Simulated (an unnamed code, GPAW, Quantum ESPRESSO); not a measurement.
# Bilayer ZnCl2: surface electronic structure, part 6 of 8

Aim: the bands that angle-resolved photoemission would see on bilayer ZnCl2, and the vacuum level.

unnamed code, Quantum ESPRESSO 7.5 and GPAW 26.7.0; DFT, LDA, plane-wave PAW, default files, scalar-relativistic (the session's first sound run).

So far. Step 4 (Bands by layer): The largest force component on a free atom is 0.076 eV/Å. The relaxation held a dispersion term that this run leaves out, so the two needn't agree; the term doesn't enter the levels.

## (8) Quantum ESPRESSO: bands

Level of this step: DFT, LDA, plane waves, ultrasoft GBRV pseudopotentials, scalar-relativistic (Quantum ESPRESSO).

The bands are solved at chosen points on the fixed potential, and their plane-wave coefficients give each state's share by layer.

bands.in reads:

```
&control
  calculation = 'bands'
  prefix = 'pes'
  outdir = './tmp'
  pseudo_dir = './pp'
  verbosity = 'high'
/
&system
  ibrav = 0
  nat = 6
  ntyp = 2
  ecutwfc = 40.0
  ecutrho = 200.0
  occupations = 'smearing'
  nbnd = 43
  smearing = 'fd'
  degauss = 0.00147
/
&electrons
  conv_thr = 3.6e-08
  mixing_beta = 0.3
  electron_maxstep = 120
  mixing_mode = 'local-TF'
  diago_full_acc = .true.
/
ATOMIC_SPECIES
Cl 35.4500 cl_lda_v1.4.uspp.F.UPF
Zn 65.3800 zn_lda_v1.uspp.F.UPF
CELL_PARAMETERS angstrom
 3.534807995 0.000000000 0.000000000
 0.000000000 3.504112079 0.000000000
 0.000000000 0.000000000 23.002500000
ATOMIC_POSITIONS crystal
Cl 0.000000000 0.500000000 0.667257107
Zn -0.000000000 0.000000000 0.607311363
Cl 0.500000000 -0.000000000 0.548536230
Cl -0.000000000 0.500000000 0.451463770
Zn 0.500000000 0.500000000 0.392688637
Cl 0.500000000 -0.000000000 0.332742893
K_POINTS crystal
48
 0.50000000 0.50000000 0.00000000 1
 0.47500000 0.47500000 0.00000000 1
 0.45000000 0.45000000 0.00000000 1
 0.42500000 0.42500000 0.00000000 1
 0.40000000 0.40000000 0.00000000 1
 0.37500000 0.37500000 0.00000000 1
 ! [... 40 more points ...]
 0.50000000 0.42857143 0.00000000 1
 0.50000000 0.46428571 0.00000000 1
```

On the command line:

```
$ OMP_NUM_THREADS=1 mpirun -n 4 pw.x -nk 4 -in bands.in > bands.out
```

Output:

```text
[banner, memory and clock lines left out]
Program PWSCF v.7.5 starts

          URL

     Atomic positions and unit cell read from directory:
     ./tmp/pes.save/

     Message from routine setup:
     using ibrav=0 with symmetry is DISCOURAGED, use correct ibrav instead

     G-vector sticks info

     bravais-lattice index     =            0
     lattice parameter (alat)  =       6.6798  a.u.
     unit-cell volume          =    1922.7174 (a.u.)^3
     number of atoms/cell      =            6
     number of atomic types    =            2
     number of electrons       =        68.00
     number of Kohn-Sham states=           43
     kinetic-energy cutoff     =      40.0000  Ry
     charge density cutoff     =     200.0000  Ry
     Exchange-correlation= SLA  PZ   NOGX NOGC
                           (   1   1   0   0   0   0   0)

     celldm(1)=   6.679819  celldm(2)=   0.000000  celldm(3)=   0.000000
     celldm(4)=   0.000000  celldm(5)=   0.000000  celldm(6)=   0.000000

     crystal axes: (cart. coord. in units of alat)
               a(1) = (   1.000000   0.000000   0.000000 )
               a(2) = (   0.000000   0.991316   0.000000 )
               a(3) = (   0.000000   0.000000   6.507426 )

     reciprocal axes: (cart. coord. in units 2 pi/alat)
               b(1) = (  1.000000  0.000000  0.000000 )
               b(2) = (  0.000000  1.008760  0.000000 )
               b(3) = (  0.000000  0.000000  0.153671 )

     PseudoPot. # 1 for Cl read from file:
     ./pp/cl_lda_v1.4.uspp.F.UPF
     Pseudo is Ultrasoft + core correction, Zval =  7.0
     Generated by new atomic code, or converted to UPF format
     Using radial grid of  909 points,  6 beta functions with:
                l(1) =   0
                l(2) =   0
                l(3) =   1
                l(4) =   1
                l(5) =   2
                l(6) =   2
     Q(r) pseudized with  8 coefficients,  rinner =    1.300   1.300   1.300
                                                       1.300   1.300

     PseudoPot. # 2 for Zn read from file:
     ./pp/zn_lda_v1.uspp.F.UPF
     Pseudo is Ultrasoft, Zval = 20.0
     Generated by new atomic code, or converted to UPF format
     Using radial grid of  943 points,  6 beta functions with:
                l(1) =   0
                l(2) =   0
                l(3) =   1
                l(4) =   1
                l(5) =   2
                l(6) =   2
     Q(r) pseudized with  8 coefficients,  rinner =    1.100   1.100   1.100
                                                       1.100   1.100

     atomic species   valence    mass     pseudopotential
     Cl                7.00    35.45000     Cl( 1.00)
     Zn               20.00    65.38000     Zn( 1.00)

      8 Sym. Ops., with inversion, found ( 4 have fractional translation)

                                    s                        frac. trans.

      isym =  1     identity

 cryst.   s( 1) = (     1          0          0      )
                  (     0          1          0      )
                  (     0          0          1      )

 cart.    s( 1) = (  1.0000000  0.0000000  0.0000000 )
                  (  0.0000000  1.0000000  0.0000000 )
                  (  0.0000000  0.0000000  1.0000000 )

      isym =  2     180 deg rotation - cart. axis [0,0,1]

 cryst.   s( 2) = (    -1          0          0      )
                  (     0         -1          0      )
                  (     0          0          1      )

 cart.    s( 2) = ( -1.0000000  0.0000000  0.0000000 )
                  (  0.0000000 -1.0000000  0.0000000 )
                  (  0.0000000  0.0000000  1.0000000 )

      isym =  3     180 deg rotation - cart. axis [0,1,0]

 cryst.   s( 3) = (    -1          0          0      )    f =(  0.5000000 )
                  (     0          1          0      )       ( -0.5000000 )
                  (     0          0         -1      )       (  0.0000000 )

 cart.    s( 3) = ( -1.0000000  0.0000000  0.0000000 )    f =(  0.5000000 )
                  (  0.0000000  1.0000000  0.0000000 )       ( -0.4956581 )
                  (  0.0000000  0.0000000 -1.0000000 )       (  0.0000000 )

      isym =  4     180 deg rotation - cart. axis [1,0,0]

 cryst.   s( 4) = (     1          0          0      )    f =( -0.5000000 )
                  (     0         -1          0      )       ( -0.5000000 )
                  (     0          0         -1      )       (  0.0000000 )

 cart.    s( 4) = (  1.0000000  0.0000000  0.0000000 )    f =( -0.5000000 )
                  (  0.0000000 -1.0000000  0.0000000 )       ( -0.4956581 )
                  (  0.0000000  0.0000000 -1.0000000 )       (  0.0000000 )

      isym =  5     inversion

 cryst.   s( 5) = (    -1          0          0      )    f =(  0.5000000 )
                  (     0         -1          0      )       ( -0.5000000 )
                  (     0          0         -1      )       (  0.0000000 )

 cart.    s( 5) = ( -1.0000000  0.0000000  0.0000000 )    f =(  0.5000000 )
                  (  0.0000000 -1.0000000  0.0000000 )       ( -0.4956581 )
                  (  0.0000000  0.0000000 -1.0000000 )       (  0.0000000 )

      isym =  6     inv. 180 deg rotation - cart. axis [0,0,1]

 cryst.   s( 6) = (     1          0          0      )    f =( -0.5000000 )
                  (     0          1          0      )       ( -0.5000000 )
                  (     0          0         -1      )       (  0.0000000 )

 cart.    s( 6) = (  1.0000000  0.0000000  0.0000000 )    f =( -0.5000000 )
                  (  0.0000000  1.0000000  0.0000000 )       ( -0.4956581 )
                  (  0.0000000  0.0000000 -1.0000000 )       (  0.0000000 )

      isym =  7     inv. 180 deg rotation - cart. axis [0,1,0]

 cryst.   s( 7) = (     1          0          0      )
                  (     0         -1          0      )
                  (     0          0          1      )

 cart.    s( 7) = (  1.0000000  0.0000000  0.0000000 )
                  (  0.0000000 -1.0000000  0.0000000 )
                  (  0.0000000  0.0000000  1.0000000 )

      isym =  8     inv. 180 deg rotation - cart. axis [1,0,0]

 cryst.   s( 8) = (    -1          0          0      )
                  (     0          1          0      )
                  (     0          0          1      )

 cart.    s( 8) = ( -1.0000000  0.0000000  0.0000000 )
                  (  0.0000000  1.0000000  0.0000000 )
                  (  0.0000000  0.0000000  1.0000000 )

   Cartesian axes

     site n.     atom                  positions (alat units)
         1        Cl     tau(   1) = (   0.0000000   0.4956581   4.3421260  )
         2        Zn     tau(   2) = (   0.0000000   0.0000000   3.9520335  )
[...]

     The potential is recalculated from file :
     ./tmp/pes.save/charge-density

     negative rho (up, down):  5.909E-02 0.000E+00
     Starting wfcs are   42 randomized atomic wfcs +    1 random wfcs

     Band Structure Calculation
     Davidson diagonalization with overlap

     Computing kpt #:     1  of    12 on this pool

     Computing kpt #:     2  of    12 on this pool

     Computing kpt #:     3  of    12 on this pool

     Computing kpt #:     4  of    12 on this pool

     Computing kpt #:     5  of    12 on this pool

     Computing kpt #:     6  of    12 on this pool

     Computing kpt #:     7  of    12 on this pool

     Computing kpt #:     8  of    12 on this pool

     Computing kpt #:     9  of    12 on this pool

     Computing kpt #:    10  of    12 on this pool

     Computing kpt #:    11  of    12 on this pool

     Computing kpt #:    12  of    12 on this pool

     ethr =  5.29E-11,  avg # of iterations = 56.8

     End of band structure calculation

          k = 0.5000 0.5044 0.0000 (  8248 PWs)   bands (ev):

  -125.7642-125.7642 -80.4149 -80.4149 -80.4081 -80.4081 -80.4073 -80.4073
   -16.1240 -16.1240 -16.0211 -16.0211  -8.2077  -8.2077  -8.0395  -8.0395
    -7.9330  -7.9330  -7.6609  -7.6609  -7.6204  -7.6204  -6.8769  -6.8769
    -5.5373  -5.5373  -4.6332  -4.6332  -4.3625  -4.3625  -4.3547  -4.3547
    -4.0627  -4.0627   3.3577   3.3577   3.6249   3.6249   4.2671   4.2671
     6.6804   6.6804   8.7404

          k = 0.4750 0.4792 0.0000 (  8250 PWs)   bands (ev):

  -125.7642-125.7642 -80.4149 -80.4149 -80.4081 -80.4081 -80.4073 -80.4073
   -16.1300 -16.1256 -16.0248 -16.0247  -8.2129  -8.2092  -8.0380  -8.0363
    -7.9375  -7.9371  -7.6598  -7.6568  -7.6201  -7.6186  -6.8751  -6.8688
    -5.5503  -5.5319  -4.6731  -4.6242  -4.3970  -4.3781  -4.3182  -4.2941
    -4.0448  -4.0399   3.3746   3.3757   3.6323   3.6355   4.2836   4.2865
     6.6675   6.6966   8.4892

          k = 0.4500 0.4539 0.0000 (  8245 PWs)   bands (ev):

  -125.7642-125.7642 -80.4149 -80.4149 -80.4081 -80.4081 -80.4073 -80.4073
   -16.1482 -16.1310 -16.0353 -16.0348  -8.2273  -8.2141  -8.0330  -8.0268
    -7.9502  -7.9488  -7.6572  -7.6465  -7.6200  -7.6142  -6.8689  -6.8443
    -5.5841  -5.5156  -4.7515  -4.6036  -4.4263  -4.3878  -4.2758  -4.1851
    -3.9972  -3.9771   3.4219   3.4234   3.6598   3.6735   4.3312   4.3405
     6.6341   6.7442   8.1588

          k = 0.4250 0.4287 0.0000 (  8240 PWs)   bands (ev):

  -125.7642-125.7642 -80.4149 -80.4149 -80.4081 -80.4081 -80.4073 -80.4073
   -16.1790 -16.1416 -16.0506 -16.0502  -8.2473  -8.2228  -8.0239  -8.0123
    -7.9682  -7.9656  -7.6551  -7.6349  -7.6223  -7.6096  -6.8566  -6.8034
    -5.6266  -5.4886  -4.8309  -4.5908  -4.4291  -4.3888  -4.2287  -4.0589
    -3.9305  -3.8853   3.4837   3.4873   3.7225   3.7549   4.4043   4.4193
     6.5930   6.8174   7.8543

          k = 0.4000 0.4035 0.0000 (  8224 PWs)   bands (ev):

  -125.7642-125.7642 -80.4149 -80.4149 -80.4081 -80.4081 -80.4073 -80.4073
[...]
6.5584   6.8998   7.5951

          k = 0.3750 0.3783 0.0000 (  8219 PWs)   bands (ev):

  -125.7642-125.7642 -80.4149 -80.4149 -80.4081 -80.4081 -80.4073 -80.4073
[...]
6.5402   6.9379   7.4240

          k = 0.3500 0.3531 0.0000 (  8205 PWs)   bands (ev):

  -125.7642-125.7642 -80.4149 -80.4149 -80.4080 -80.4080 -80.4072 -80.4072
[...]
6.5387   6.8440   7.4032

          k = 0.3250 0.3278 0.0000 (  8202 PWs)   bands (ev):

  -125.7642-125.7642 -80.4149 -80.4149 -80.4080 -80.4080 -80.4072 -80.4072
[...]
6.5314   6.6566   7.3183

          k = 0.3000 0.3026 0.0000 (  8206 PWs)   bands (ev):

  -125.7642-125.7642 -80.4149 -80.4149 -80.4080 -80.4080 -80.4072 -80.4072
[...]
6.4410   6.4661   7.1990

          k = 0.2750 0.2774 0.0000 (  8193 PWs)   bands (ev):

  -125.7642-125.7642 -80.4149 -80.4149 -80.4079 -80.4079 -80.4071 -80.4071
[...]
6.2202   6.3246   6.9031

          k = 0.2500 0.2522 0.0000 (  8203 PWs)   bands (ev):

  -125.7642-125.7642 -80.4149 -80.4149 -80.4079 -80.4079 -80.4071 -80.4071
[...]
6.0092   6.1593   6.5847

          k = 0.2250 0.2270 0.0000 (  8213 PWs)   bands (ev):

  -125.7642-125.7642 -80.4150 -80.4149 -80.4079 -80.4079 -80.4070 -80.4070
[...]
5.8464   6.0452   6.2611

          k = 0.2000 0.2018 0.0000 (  8229 PWs)   bands (ev):

  -125.7642-125.7642 -80.4150 -80.4149 -80.4078 -80.4078 -80.4070 -80.4070
[...]
5.8355   6.0231   6.0280

          k = 0.1750 0.1765 0.0000 (  8239 PWs)   bands (ev):

  -125.7642-125.7642 -80.4150 -80.4149 -80.4078 -80.4078 -80.4070 -80.4070
[...]
5.7919   6.0511   6.0597

          k = 0.1500 0.1513 0.0000 (  8235 PWs)   bands (ev):

  -125.7642-125.7642 -80.4150 -80.4149 -80.4078 -80.4078 -80.4069 -80.4069
[...]
5.7252   6.1007   6.1530

          k = 0.1250 0.1261 0.0000 (  8253 PWs)   bands (ev):

  -125.7642-125.7642 -80.4150 -80.4149 -80.4077 -80.4077 -80.4069 -80.4069
[...]
5.6684   6.0856   6.2198

[...]
k = 0.5000 0.2162 0.0000 (  8200 PWs)   bands (ev):

  -125.7642-125.7642 -80.4149 -80.4149 -80.4081 -80.4081 -80.4070 -80.4070
[...]
6.3202   6.3202   7.5024

          k = 0.5000 0.2522 0.0000 (  8216 PWs)   bands (ev):

  -125.7642-125.7642 -80.4149 -80.4149 -80.4081 -80.4081 -80.4071 -80.4071
[...]
6.3642   6.3642   7.8951

          k = 0.5000 0.2882 0.0000 (  8204 PWs)   bands (ev):

  -125.7642-125.7642 -80.4149 -80.4149 -80.4081 -80.4081 -80.4071 -80.4071
[...]
6.4414   6.4414   8.1422

          k = 0.5000 0.3242 0.0000 (  8220 PWs)   bands (ev):

  -125.7642-125.7642 -80.4149 -80.4149 -80.4081 -80.4081 -80.4072 -80.4072
[...]
6.5293   6.5293   8.1753

          k = 0.5000 0.3603 0.0000 (  8234 PWs)   bands (ev):

  -125.7642-125.7642 -80.4149 -80.4149 -80.4081 -80.4081 -80.4072 -80.4072
[...]
6.6062   6.6062   8.1770

          k = 0.5000 0.3963 0.0000 (  8238 PWs)   bands (ev):

  -125.7642-125.7642 -80.4149 -80.4149 -80.4081 -80.4081 -80.4073 -80.4073
[...]
6.6561   6.6561   8.2381

          k = 0.5000 0.4323 0.0000 (  8262 PWs)   bands (ev):

  -125.7642-125.7642 -80.4149 -80.4149 -80.4081 -80.4081 -80.4073 -80.4073
   -16.1361 -16.1361 -16.0398 -16.0398  -8.2197  -8.2197  -8.0309  -8.0309
    -7.9491  -7.9491  -7.6521  -7.6521  -7.6166  -7.6166  -6.8697  -6.8697
    -5.5204  -5.5204  -4.7119  -4.7119  -4.3696  -4.3696  -4.2352  -4.2352
    -4.0021  -4.0021   3.4379   3.4379   3.6631   3.6631   4.3363   4.3363
     6.6772   6.6772   8.3768

          k = 0.5000 0.4684 0.0000 (  8258 PWs)   bands (ev):

  -125.7642-125.7642 -80.4149 -80.4149 -80.4081 -80.4081 -80.4073 -80.4073
   -16.1271 -16.1271 -16.0259 -16.0259  -8.2108  -8.2108  -8.0374  -8.0374
    -7.9374  -7.9374  -7.6579  -7.6579  -7.6197  -7.6197  -6.8742  -6.8742
    -5.5345  -5.5345  -4.6563  -4.6563  -4.3682  -4.3682  -4.3191  -4.3191
    -4.0453  -4.0453   3.3777   3.3777   3.6353   3.6353   4.2840   4.2840
     6.6809   6.6809   8.5781

     XML data file, pseudopotentials, collected wavefunctions

```

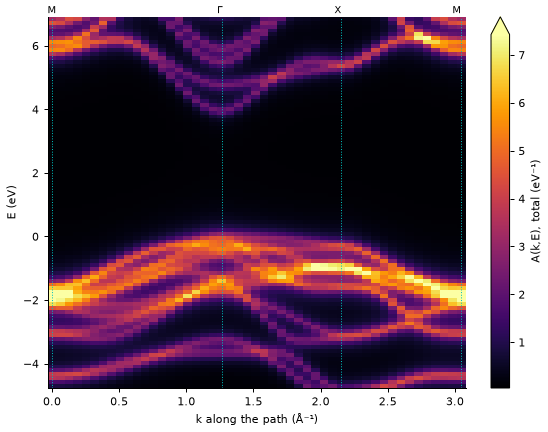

A(k,E), total over k along the path and E. Zero: valence-band maximum.

Peaks of A(k,E) at the labelled points: for each region the eleven nearest the zero at most, each over 6 % of that point's highest, and the highest may be left out; weight and spread sum the levels within three half widths or 0.3 eV, so near peaks share levels. Peaks of the spectral function, the first 40 of 61 rows:

```tsv
point	weight on	E (eV)	A (1/eV)	weight near the peak	rms spread of levels (eV)
M	total	-4.39	4.354	2	0
M	total	-3.05	4.588	2	0
M	total	-1.87	10.38	8	0.202
M	total	5.85	5.429	4	0.134
M	total	6.09	5.529	4	0.134
M	total	6.75	4.581	2	0
M	top	-4.39	1.559	0.72	0
M	top	-3.05	1.271	0.55	0
M	top	-1.87	3.381	2.399	0.187
M	top	5.87	1.692	1.288	0.133
M	top	6.09	1.843	1.288	0.133
M	top	6.75	1.557	0.682	0
M	middle	-4.39	1.236	0.56	0
M	middle	-3.05	2.046	0.899	0
M	middle	-2.13	3.204	2.397	0.138
M	middle	-1.89	3.629	3.202	0.219
M	middle	-1.61	2.497	2.079	0.143
M	middle	5.85	2.048	1.424	0.133
M	middle	6.09	1.844	1.424	0.133
M	middle	6.75	1.467	0.637	0
Γ	total	-3.65	2.461	2	0.201
Γ	total	-3.27	2.493	2	0.201
Γ	total	-1.41	6.501	5	0.182
Γ	total	-0.39	5.381	5	0.216
Γ	total	-0.11	4.881	4	0.173
Γ	total	3.97	2.264	1	0
Γ	total	4.77	2.357	1	0
Γ	total	5.51	2.542	2	0.204
Γ	total	5.91	2.515	2	0.204
Γ	top	-3.65	0.738	0.635	0.201
Γ	top	-3.27	0.827	0.635	0.201
Γ	top	-1.39	1.989	1.398	0.17
Γ	top	-0.35	1.689	1.406	0.195
Γ	top	3.97	0.714	0.315	0
Γ	top	4.77	0.879	0.384	0
Γ	top	5.51	0.59	0.535	0.2
Γ	top	5.91	0.78	0.535	0.2
Γ	middle	-3.65	0.984	0.73	0.2
Γ	middle	-3.27	0.839	0.73	0.2
Γ	middle	-1.67	2.458	2.204	0.187
```

Levels are drawn here with a half width of 0.15 eV, so heights of A(k,E) don't compare between steps with other widths.

[end of part 6 of 8]

[Logs are printed without paths, hosts, clocks, repeated set-up lines and the standing remarks that a program may print on its own settings, such as how far it seeks lower states.]

[Hosts, paths, dates, database ids (printed as entryN), source tags and the programs' standing remarks are cut or masked in the printed files.]

[Maps of the electrostatic potential energy from the unnamed code leave out the sawtooth potential of an applied field or a dipole correction, so their vacuum need not be flat; work functions include it.]
